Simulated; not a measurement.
**AuCClO: density, localisation and related maps**

Input file:

```
crystal:
  lattice:
    - [2.0738096109, -8.3184624151, 0.0]
    - [2.0738096109, 8.3184624151, 0.0]
    - [0.0, 0.0, 5.2570363085]
  atoms:
    - { symbol: C, position: [0.8773326953, 0.1226673047, 0.25] }
    - { symbol: C, position: [0.1226673047, 0.8773326953, 0.75] }
    - { symbol: Au, position: [0.7630726835, 0.2369273165, 0.25] }
    - { symbol: Au, position: [0.2369273165, 0.7630726835, 0.75] }
    - { symbol: Cl, position: [0.3730531016, 0.6269468984, 0.75] }
    - { symbol: Cl, position: [0.6269468984, 0.3730531016, 0.25] }
    - { symbol: O, position: [0.9451351418, 0.0548648582, 0.25] }
    - { symbol: O, position: [0.0548648582, 0.9451351418, 0.75] }
basis:
  ecutwfc: 500
kpoints:
  mp_grid: { grid: [6, 6, 6] }
  band_path:
    path:
      - [[0.0, 0.0, 0.0], [-0.5, 0.5, 0.0], [-0.26553788, 0.73446212, 0.0]]
      - [[0.26553788, 0.26553788, 0.0], [0.0, 0.0, 0.0], [0.0, 0.0, 0.5], [0.26553788, 0.26553788, 0.5]]
      - [[-0.26553788, 0.73446212, 0.5], [-0.5, 0.5, 0.5], [-0.5, 0.5, 0.0]]
      - [[0.0, 0.0, 0.0], [0.0, 0.5, 0.0], [0.0, 0.5, 0.5], [0.0, 0.0, 0.5], [-0.5, 0.5, 0.5]]
    npoints: 14
hamiltonian:
  xc: r2scan
scf:
  occupations: { method: gaussian, width: 0.02 }
  n_extra_bands: 20
output:
  forces: true
  stress: true
  eigenvalues: true
  populations: true
  dos: { projected: true, de: 0.02, nscf_kmesh: { grid: [9, 9, 9] } }
  bader: true
  write_density: true
  write_potential: true
  elf: true
  volumetric_format: npy
```

Launched as:

```sh
dft run input.yaml --threads 4 --pin off --max-ram 10240MiB --backend cpu --events-out ev --progress --plain --runs-dir out
```

Below, planes, directions and counts refer to the conventional cell (a = 4.15 Å, b = 16.64 Å, c = 5.26 Å, α = 90.00°, β = 90.00°, γ = 90.00°).

Space group Cmcm; a structure from a database of computed crystals, not necessarily the ambient phase.

All numbers below come from DFT r2SCAN, scalar-relativistic, plane waves, PAW.

The density is the valence pseudo-density of a PAW calculation; it isn't the true density close to the nuclei.

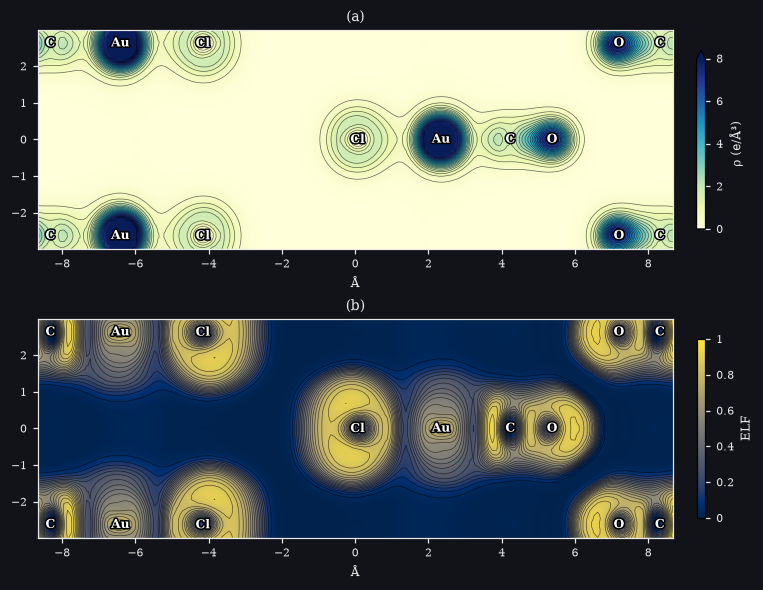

Figure 1. (a) valence pseudo-density; (b) electron localisation function on the (100) plane of the conventional cell.

Question: Interpret the plot.

Answer: The plane passes through C, Au, Cl and O nuclei. C–O (1.13 Å): ρ is about 4.2 e/Å³ halfway; the ELF peaks at about 0.85 between the atoms (inside overlapping PAW spheres, so only a guide); a short, multiple covalent bond. Au–C (1.90 Å): the density is about 1.3 e/Å³ at the midpoint; the ELF peaks at about 0.95 in the valence shell of C, 0.5 Å from its nucleus, and is about 0.25 at the midpoint. Au–Cl (2.26 Å): the density is about 0.77 e/Å³ at the midpoint; the ELF peaks at about 0.80 in the valence shell of Cl, 0.8 Å from its nucleus, and is about 0.35 at the midpoint. Between the atoms the lowest density in this plane is 0.002 e/Å³. The ELF also peaks beside O, away from the bonds: lone-pair regions. The features right at Au lie inside the PAW spheres, where the map follows smoothed inner orbitals and isn't to be read closely.

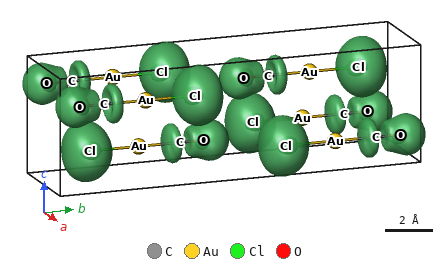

Figure 2. Isosurface of the ELF at 0.7 (green), seen slightly off an axis. Core shells and regions of very low density are left out. Sticks mark near contacts.

Question: Describe the localisation domains.

Answer: At this value the surface marks out four lobes of the valence shell of C pointing towards Au (polar bonds), four regions on O in which the atom's valence shell and bonds are merged and four regions wrapped around Cl (the valence shell of each), counted in one cell of 16 atoms. Any copies at cell faces, edges or corners count once.

Question: Which way does charge flow, and how much by Bader's partition?

Answer: Electrons move from C and Au towards Cl and O. Bader charges: C +1.22, Au +0.39, Cl −0.49 and O −1.13 e.

Question: Does the calculation give a band gap?

Answer: It is gapped, with a Kohn–Sham gap of 3.0 eV on the k-point mesh (the band edges may lie off the mesh, which would make the gap smaller).

Cost: the r2SCAN single point behind this (8 atoms in its input) needed 2.6 min of wall time on 4 threads of Intel Xeon at 2.5 GHz (Skylake/Cascade Lake), with a peak memory of 1.7 GiB. The host was shared with other jobs. The program was a development build.
